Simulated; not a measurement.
**Ca: single-point calculation**

- system: Ca (I4/mmm, 1 atom in the cell)
- method: DFT PBEsol, scalar-relativistic, plane waves, PAW, no spin polarisation

The structure derives from an entry of the Crystallography Open Database. It belongs to a series of runs on one base structure; here: strain -0.025 along x and y, +0.050 along z, atoms carried along. Figures and captions count atoms from 1; the log counts them from 0 in places.

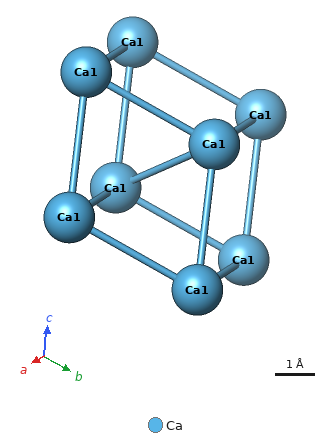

Fig. 1: The input geometry (ball-and-stick view of the cell of the calculation, seen slightly off an axis; atoms are numbered from 1 in the order of the input). An atom can appear more than once, as a periodic image.

### The input
```yaml
crystal:
  lattice:
    - [-2.184, 2.184, 2.352]
    - [2.184, -2.184, 2.352]
    - [2.184, 2.184, -2.352]
  atoms:
    - { symbol: Ca, position: [0.0, 0.0, 0.0] }
basis:
  ecutwfc: 420
kpoints:
  mp_grid: { grid: [16, 16, 16] }
hamiltonian:
  xc: pbesol
scf:
  occupations: { method: gaussian, width: 0.15 }
output:
  forces: true
  stress: true
  eigenvalues: true
  write_density: true
  write_potential: true
  elf: true
  volumetric_format: npy
```

Run on 1 thread of Arm Neoverse V1, 24 GiB of memory available, shared host.

Launched with:
```bash
dft run input.yaml --threads 1 --pin off --max-ram 2560MiB --backend cpu --events-out ev --progress --plain --runs-dir out
```

### The program's output
```
Engine: dft, aarch64-unknown-linux-gnu
Pseudopotentials: kind: paw
Pseudopotential: Ca, paw, valence charge 10, recommended cutoff 420 eV (normal), Ca.paw
Functional definition: PBEsol
  exchange = pbesol_x
  correlation = pbesol_c
Crystal: 1 atoms, lattice volume = 44.875 Å³
Basis set: ecut = 420 eV, 871 PW (Γ), exchange–correlation on 54×54×54 points (8 copies of the dense FFT grid, shifted against one another)
Bands: 9, of which v1, the nominal top of the filled ones, is band 5 counted from 1 (4 counted from 0)
Symmetry: 16 space group operations
Space group: I4/mmm (ITA 139), of the structure as read, at distance tolerance 3.6e-5 Å
k-points: 349 of 4096
Non-local potential: Ca, projectors of the file, l = 0: 3, l = 1: 2, l = 2: 2
PAW form: soft (Blöchl's): semilocal exchange-correlation on the pseudo side does not see the compensation charge
PAW frozen core: Ca, regenerated for the run's functional, and the local potential with it (the file was generated under x = pbe(κ = 0.804, μ = 0.2195149727645171), c = pbe(β = 0.06672455060314922))
PAW one-centre angular grid: Ca, 110 points (default); XC on 64 Gauss nodes
Initial density: superposition of atomic densities (neutral atoms: chi_scale 0, normalization atom), corrected by the library's trained network
Initial wavefunctions: pseudopotential atomic-orbital guess
Functional: x = pbesol(κ = 0.804, μ = 0.12345679012345678), c = pbesol(β = 0.046)
SCF iter   1: F=—  HF=-1793.704693 eV  |F-HF|=—  |Δ(HF+E_count)|=         —  Δρ=2.28e-3  dr2=2.50e-3  ethr=1.77e-3  ⟨swp⟩=5.7  Hψ=25297  notcnv=0
preconditioner: auto → Kerker (q_TF=auto, 2.124 Å⁻¹)  [metal: Δε(μ)=0.006 eV  Ē_g=3.472 eV  σ=0.150 eV  W_gap=0.02  n_scr=12 (ndim 8)  ℏωp=7.8 eV  f_vac=0.000  D(μ)=1.46/eV (n_scr^D=12)]
SCF iter   2: F=—  HF=-1793.704005 eV  |F-HF|=—  |Δ(HF+E_count)|=   6.88e-4  Δρ=1.06e-3  dr2=6.11e-4  ethr=2.50e-5  ⟨swp⟩=2.0  Hψ=7188  notcnv=0
SCF iter   3: F=—  HF=-1793.703787 eV  |F-HF|=—  |Δ(HF+E_count)|=   2.18e-4  Δρ=2.51e-4  dr2=4.18e-5  ethr=6.11e-6  ⟨swp⟩=2.7  Hψ=5126  notcnv=0
SCF iter   4: F=—  HF=-1793.703777 eV  |F-HF|=—  |Δ(HF+E_count)|=   9.84e-6  Δρ=5.12e-5  dr2=1.13e-6  ethr=4.18e-7  ⟨swp⟩=2.1  Hψ=3669  notcnv=0
iter 5 did not close the SCF: its close was put off for the readings that it lacked (scf_convergence_deferred on its scf_iter line)
SCF iter   5: F=-1793.703777 eV  HF=-1793.703777 eV  |F-HF|=8.22e-9  |Δ(HF+E_count)|=   1.61e-8  Δρ=1.28e-5  dr2=9.64e-8  ethr=1.13e-8  ⟨swp⟩=2.2  Hψ=4005  notcnv=0
SCF iter   6: F=-1793.703777 eV  HF=-1793.703777 eV  |F-HF|=4.65e-10  |Δ(HF+E_count)|=   1.54e-9  Δρ=1.47e-6  dr2=7.80e-10  ethr=9.64e-10  ⟨swp⟩=5.1  Hψ=15771  notcnv=0
SCF 1 converged in 6 iterations: F = -1793.703777 eV  dr2 = 7.80e-10
  greatest PAW one-centre occupation: 0.996 electrons in one spin orbital (limit 2), on the Ca atom at site 0 (counted from 0), in its partial waves of l = 0
```

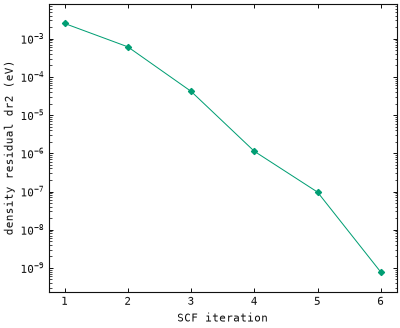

Fig. 2: Convergence of the self-consistent field: density residual dr2 against the SCF iteration. The residual falls at every step.

```
SCF converged after 6 iterations
Free energy (F): -1793.703777 eV
Harris-Foulkes:  -1793.703777 eV  (|F-HF|=4.65e-10)
Internal energy: -1793.687118 eV  (E = F + TS)
E sigma→0 (E₀):  -1793.695447 eV
Entropy (-TS):   -0.016658 eV (-16.658 meV/atom)
Fermi energy:    4.505876 eV
--- Per-component energies (eV) ---
  E_band       = -180.270739
  E_kinetic    = 274.541809
  E_local      = -867.449645  (includes V_loc(G=0)·N_el)
  E_nonlocal   = 64.577663
  E_hartree    = 290.250223
  E_xc         = -133.872085
  E_vxc        = -167.693141  (∫ρ·V_xc dr)
  E_paw        = -836.669334  (= ΣΔE_a)
  E_vpaw       = -64.748139  (= ΣTr[D̂ρ^β])
  E_aug_tail   = -0.000006  (compensation charges beyond the density's cutoff)
  E_ewald      = -585.184538
  E_core_change = 0.118794  (= ΣΔE_core)
  E_smearing   = -0.016658  (= −TS)
  E_closure    = 0.000000  (closes the sum)
  Σ components = -1793.703777   (vs F -1793.703777, Δ=0.00e0)
--- Forces (eV/Å), atoms counted from 1 ---
  atom   1  Ca     0.00000000    -0.00000000    -0.00000000
  max |Σ_I F_I| component: 3.94e-31 eV/Å
--- Stress (GPa, compression-positive) ---
       -1.595218      -0.000000      -0.000000
       -0.000000      -1.595218       0.000000
       -0.000000       0.000000      -1.418454
  P = ⅓ Tr σ = -1.5363 GPa (-15.363 kbar)
--- Band table (eV; the first three rows and the last of 349) ---
  k-point 0: bands = ["-37.5409", "-18.5411", "-18.5411", "-18.5341", "0.5449", "6.6169", "6.6169", "6.9131", "7.4957"]
  k-point 1: bands = ["-37.5405", "-18.5454", "-18.5413", "-18.5357", "0.6156", "6.5667", "6.6669", "6.8825", "7.5048"]
  k-point 2: bands = ["-37.5392", "-18.5577", "-18.5418", "-18.5404", "0.8253", "6.4297", "6.7598", "6.8151", "7.5343"]
  k-point 348: bands = ["-37.5212", "-18.6271", "-18.6170", "-18.6170", "4.5338", "4.6996", "7.4340", "8.3887", "8.4688"]
```

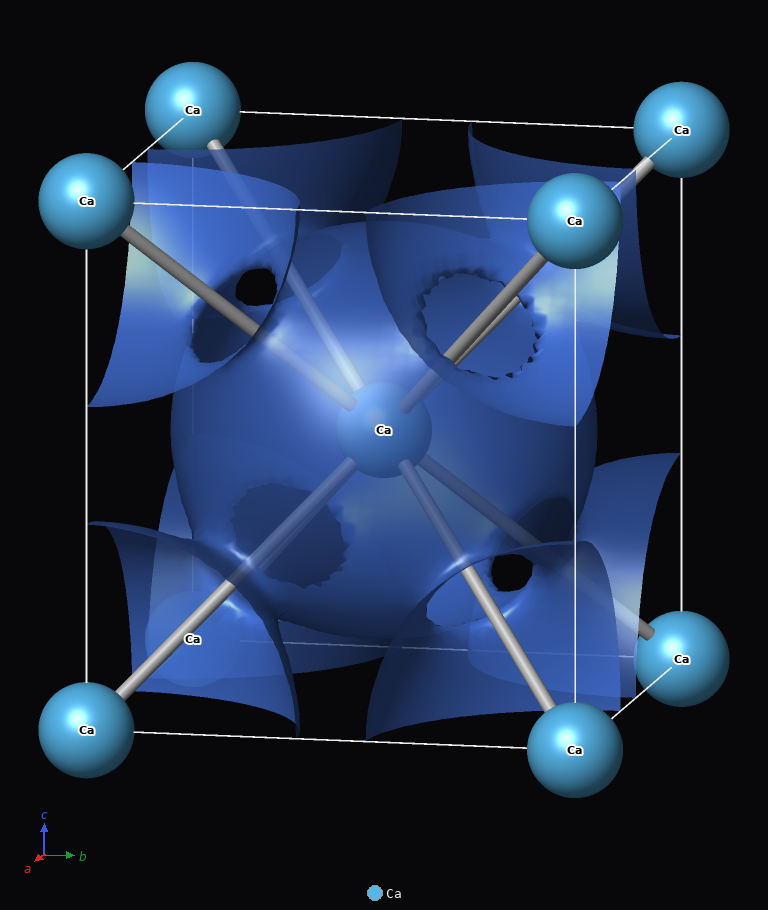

Fig. 3: Isosurface of the ELF at 0.4 (blue), seen slightly off an axis. Only the valence region is drawn (cores and ρ < 0.01 e/Å³ removed). Sticks mark near contacts. The outline is the cell set on symmetry axes. Values along the shortest contacts: Ca–Ca (3.88 Å): the ELF is about 0.30 at the midpoint (no shared electron pair). The fields are those of the smooth PAW valence density.

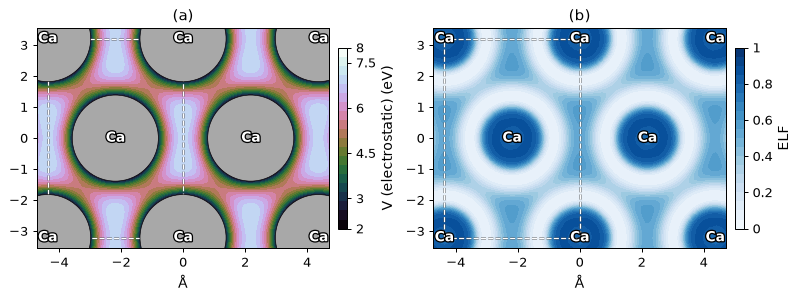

Fig. 4: (a) electrostatic potential energy of an electron; (b) electron localisation function on the (101̄) plane of the conventional cell. Grey discs, where drawn, cover atomic cores. Ca–Ca (3.88 Å): the ELF is about 0.30 at the midpoint; no shared electron pair. The ELF has a maximum of about 0.55 in the space between the atoms. The strong features right at Ca lie inside the PAW spheres (semicore, d or f shells) and say nothing about bonding. Outside the cores the potential energy rises away from the atoms and is highest about 2.3 Å from the nearest atoms; outside the discs it spans about 5 eV, and its zero is arbitrary.

### Summary

| quantity | value |
| --- | --- |
| outcome | converged |
| space group (tolerance 0.01 Å) | I4/mmm (139) |
| electrons treated | 10 |
| free energy | −1793.7038 eV |
| Fermi energy | 4.506 eV |
| gap on the k-point mesh | none (metallic) |
| pressure | −1.54 GPa |
| largest force (length of the vector) | under 0.001 eV/Å |
| wall time | 10 s |
| peak memory | 0.4 GiB |
